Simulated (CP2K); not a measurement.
# CH3Cl (SMILES CCl): B3LYP/def2-TZVPP

Aim: the energy change on altering one bond length of CH3Cl at B3LYP/def2-TZVPP, from 2 runs. 

Program for the calculation: CP2K 2026.2.

**The experiment to reproduce.**

NIST CCCBDB quotes, for the gas: dipole moment 1.87 D.

The runs below are set against these values where they give the same quantity.

## (1) The system as given

The species is CH3Cl (5 atoms), meant as a singlet with charge 0. As SMILES, `CCl`. The coordinates come from a PBE0-D4/def2-TZVP relaxation.

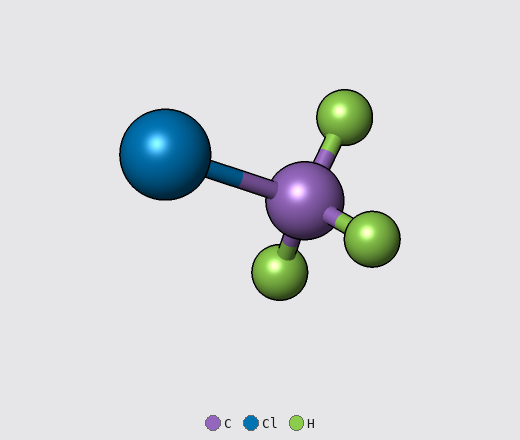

The structure, seen from a chosen angle (carbon purple, chlorine blue, hydrogen green).

## (2) The energy at B3LYP/def2-TZVPP

molecule.xyz

```xyz
5

C     -0.120900     0.010000     0.051300
Cl     1.469400    -0.290800    -0.672500
H     -0.284800    -0.715400     0.844700
H     -0.880000    -0.097100    -0.720100
H     -0.133800     1.019700     0.455100
```

qs.inp

```
&GLOBAL
 PROJECT_NAME qs
 RUN_TYPE ENERGY
 PRINT_LEVEL MEDIUM
&END GLOBAL

&FORCE_EVAL
 METHOD QUICKSTEP
 &DFT
  BASIS_SET_FILE_NAME ./def2_tzvpp.basis
  POTENTIAL_FILE_NAME POTENTIAL
  CHARGE 0
  MULTIPLICITY 1
  # Quickstep
  &QS
   METHOD GAPW
   EPS_DEFAULT 1.0E-10
  &END QS
  # plane-wave cutoff in Ry
  &MGRID
   CUTOFF 280
   REL_CUTOFF 50
   NGRIDS 4
  &END MGRID
  # no periodic images
  &POISSON
   PERIODIC NONE
   POISSON_SOLVER MULTIPOLE
  &END POISSON
  &SCF
   SCF_GUESS ATOMIC
   EPS_SCF 1.0E-07
   MAX_SCF 80
   ADDED_MOS 5
   &DIAGONALIZATION
    ALGORITHM STANDARD
   &END DIAGONALIZATION
   &MIXING
    METHOD DIRECT_P_MIXING
    ALPHA 0.4
   &END MIXING
  &END SCF
  # exchange and correlation
  &XC
   &XC_FUNCTIONAL
    &HYB_GGA_XC_B3LYP
    &END HYB_GGA_XC_B3LYP
   &END XC_FUNCTIONAL
   # exact exchange
   &HF
    FRACTION 0.2
    &SCREENING
     EPS_SCHWARZ 1.0E-10
     SCREEN_ON_INITIAL_P F
    &END SCREENING
    &INTERACTION_POTENTIAL
     POTENTIAL_TYPE COULOMB
    &END INTERACTION_POTENTIAL
    &MEMORY
     MAX_MEMORY 1050
    &END MEMORY
   &END HF
  &END XC
  &PRINT
   &MOMENTS
    PERIODIC F
    REFERENCE COM
    MAX_MOMENT 1
   &END MOMENTS
   &MO ON
    ENERGIES T
    OCCUPATION_NUMBERS T
    NDIGITS 6
    &EACH
     QS_SCF 0
    &END EACH
    ADD_LAST NUMERIC
   &END MO
   &LOWDIN ON
   &END LOWDIN
   &HIRSHFELD OFF
   &END HIRSHFELD
  &END PRINT
 &END DFT
 &SUBSYS
  &CELL
   ABC [angstrom] 9.3 8.7 8.6
   PERIODIC NONE
  &END CELL
  &TOPOLOGY
   COORD_FILE_NAME molecule.xyz
   COORD_FILE_FORMAT XYZ
   &CENTER_COORDINATES
   &END CENTER_COORDINATES
  &END TOPOLOGY
  &KIND C
   BASIS_SET def2-TZVPP
   POTENTIAL ALL
   LEBEDEV_GRID 194
   RADIAL_GRID 100
  &END KIND
  &KIND Cl
   BASIS_SET def2-TZVPP
   POTENTIAL ALL
   LEBEDEV_GRID 194
   RADIAL_GRID 100
  &END KIND
  &KIND H
   BASIS_SET def2-TZVPP
   POTENTIAL ALL
   LEBEDEV_GRID 194
   RADIAL_GRID 100
  &END KIND
 &END SUBSYS
&END FORCE_EVAL
```

Launch:

```
$ OMP_NUM_THREADS=1 cp2k.psmp qs.inp > qs.out
```

Output:

```text
CP2K| version string:                                       CP2K version 2026.2
[...]
 GLOBAL| Method name                                                        CP2K
[...]
 GLOBAL| Run type                                                         ENERGY
[...]
 DFT| Spin restricted Kohn-Sham (RKS) calculation                            RKS
 DFT| Multiplicity                                                             1
[...]
 DFT| Charge                                                                   0
[...]
 FUNCTIONAL| HYB_GGA_XC_B3LYP:
[...]
 QS| Method:                                                                GAPW
[...]
 QS| Density cutoff [a.u.]:                                                140.0
[...]
 QS| Relative density cutoff [a.u.]:                                        25.0
[...]
                             - Atoms:                                          5
[...]
                             - Spherical basis functions:                    115
[...]
 Number of electrons:                                                         26
[...]
     1 P_Mix/Diag. 0.40E+00    7.5     0.29732860      -500.3058696865 -5.00E+02
[...]
    12 DIIS/Diag.  0.34E-06    1.5     0.00000008      -500.1587743198 -2.45E-11
  *** SCF run converged in    12 steps ***
[...]
  Overlap energy of the core charge distribution:               0.00000282259258
  Self energy of the core charge distribution:               -232.18659489236862
  Core Hamiltonian energy:                                   -271.38410150948215
  Hartree energy:                                              62.65844179017279
  Exchange-correlation energy:                                 -6.53925036533282
  Hartree-Fock Exchange energy:                                -6.75717489089961
[...]
                     Mulliken Population Analysis
 #  Atom  Element  Kind  Atomic population                           Net charge
       1     C        1          6.233459                             -0.233459
       2     Cl       2         17.166985                             -0.166985
       3     H        3          0.866551                              0.133449
       4     H        3          0.866682                              0.133318
       5     H        3          0.866324                              0.133676
 # Total charge                             26.000000                 -0.000000
[...]
  Dipole moment [Debye]
    X= -0.1701682E+01 Y=  0.3251380E+00 Z=  0.7793828E+00  Total=      1.8997033
 ENERGY| Total FORCE_EVAL ( QS ) energy [hartree]           -500.158774319786630
[...]
```

It took 26 s on 1 thread of Arm Neoverse V1, shared host; peak memory 0.57 GiB.

## (3) The distorted shape, same level

job.inp

```
&global
    project_name job
    run_type ENERGY
    print_level MEDIUM
&end global
&force_eval
    method Quickstep
    &dft
        basis_set_file_name ./def2_tzvpp.basis
        potential_file_name POTENTIAL
        # Quickstep
        &qs
            method GAPW
            eps_default 1.0E-10
        &end qs
        # real-space grids
        &mgrid
            cutoff 280
            rel_cutoff 50
            ngrids 4
        &end mgrid
        &poisson
            periodic NONE
            poisson_solver MULTIPOLE
        &end poisson
        # SCF settings
        &scf
            scf_guess ATOMIC
            eps_scf 1.0E-07
            max_scf 150
            added_mos 10
            &diagonalization
                algorithm STANDARD
            &end diagonalization
            &mixing
                method DIRECT_P_MIXING
                alpha 0.4
            &end mixing
        &end scf
        &xc
            &xc_functional
                &hyb_gga_xc_b3lyp
                &end hyb_gga_xc_b3lyp
            &end xc_functional
            &hf
                fraction 0.2
                &screening
                    eps_schwarz 1.0E-10
                &end screening
                &memory
                    max_memory 1050
                &end memory
            &end hf
        &end xc
        # extra output
        &print
            &moments
                periodic F
                reference COM
                max_moment 1
            &end moments
            &mo ON
                energies T
                occupation_numbers T
                ndigits 6
                &each
                    qs_scf 0
                &end each
                add_last NUMERIC
            &end mo
            &lowdin ON
            &end lowdin
            &hirshfeld OFF
            &end hirshfeld
            &mo_molden ON
                ndigits 8
            &end mo_molden
        &end print
    &end dft
    &subsys
        # vacuum box
        &cell
            abc 9.3 9.1 9
            periodic NONE
        &end cell
        &coord
            C     -0.038947     0.372715    -0.345416
            Cl     1.551353     0.071915    -1.069216
            H     -0.284800    -0.715400     0.844700
            H     -0.798047     0.265615    -1.116816
            H     -0.051847     1.382415     0.058384
        &end coord
        &topology
            &center_coordinates
            &end center_coordinates
        &end topology
        &kind C
            basis_set def2-TZVPP
            potential ALL
            lebedev_grid 194
            radial_grid 100
        &end kind
        &kind Cl
            basis_set def2-TZVPP
            potential ALL
            lebedev_grid 194
            radial_grid 100
        &end kind
        &kind H
            basis_set def2-TZVPP
            potential ALL
            lebedev_grid 194
            radial_grid 100
        &end kind
    &end subsys
&end force_eval
```

Launch:

```
$ OMP_NUM_THREADS=1 cp2k.psmp job.inp > job.out
```

Output:

```text
CP2K| version string:                                       CP2K version 2026.2
[...]
 GLOBAL| Method name                                                        CP2K
[...]
 GLOBAL| Run type                                                         ENERGY
[...]
 DFT| Spin restricted Kohn-Sham (RKS) calculation                            RKS
 DFT| Multiplicity                                                             1
[...]
 DFT| Charge                                                                   0
[...]
 FUNCTIONAL| HYB_GGA_XC_B3LYP:
[...]
 QS| Method:                                                                GAPW
[...]
 QS| Density cutoff [a.u.]:                                                140.0
[...]
 QS| Relative density cutoff [a.u.]:                                        25.0
[...]
                             - Atoms:                                          5
[...]
                             - Spherical basis functions:                    115
[...]
 Number of electrons:                                                         26
[...]
     1 P_Mix/Diag. 0.40E+00    7.6     0.26094456      -500.1440857735 -5.00E+02
[...]
    15 DIIS/Diag.  0.11E-06    1.6     0.00000002      -500.0839202575  3.41E-13
  *** SCF run converged in    15 steps ***
[...]
  Overlap energy of the core charge distribution:               0.00000188527098
  Self energy of the core charge distribution:               -232.18659489236862
  Core Hamiltonian energy:                                   -271.70366360905996
  Hartree energy:                                              62.94825895286166
  Exchange-correlation energy:                                 -6.43447077366054
  Hartree-Fock Exchange energy:                                -6.72600177599542
[...]
                     Mulliken Population Analysis
 #  Atom  Element  Kind  Atomic population                           Net charge
       1     C        1          6.224552                             -0.224552
       2     Cl       2         17.126028                             -0.126028
       3     H        3          0.956250                              0.043750
       4     H        3          0.846602                              0.153398
       5     H        3          0.846569                              0.153431
 # Total charge                             26.000000                 -0.000000
[...]
  Dipole moment [Debye]
    X= -0.1379270E+01 Y=  0.5710449E+00 Z=  0.3371487E+00  Total=      1.5304076
 ENERGY| Total FORCE_EVAL ( QS ) energy [hartree]           -500.083920257453144
[...]
```

Wall time 31 s (1 thread of Arm Neoverse V1, shared host); peak memory 0.6 GiB.

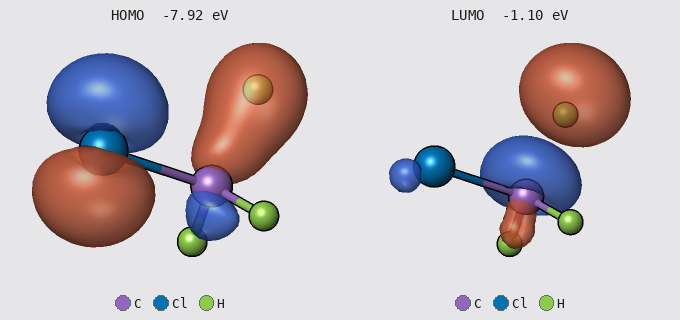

Frontier orbitals of this run, surfaces at ±0.2 Å^-3/2.

## (4) Outcome

Level: B3LYP/def2-TZVPP.

| quantity | value |
| --- | --- |
| first shape: total energy | -500.15877 Eh |
| first shape: dipole moment | 1.90 D |
| first shape: HOMO energy | -8.14 eV |
| first shape: LUMO energy | 0.53 eV |
| first shape: HOMO–LUMO gap | 8.67 eV |
| distorted shape: total energy | -500.08392 Eh |
| distorted shape: dipole moment | 1.53 D |
| distorted shape: HOMO energy | -7.92 eV |
| distorted shape: LUMO energy | -1.10 eV |
| distorted shape: HOMO–LUMO gap | 6.82 eV |
| energy change with the C1–H3 bond stretched from 1.087 to 1.631 Å | 2.037 eV |

In words: With the C1–H3 bond stretched from 1.087 to 1.631 Å the energy rises by 2.04 eV (47 kcal/mol). The first shape isn't relaxed at this level, so the change isn't measured from a minimum. The measured dipole moment is 1.87 D (NIST CCCBDB); the computed value is 0.03 D (1.6 %) too high.
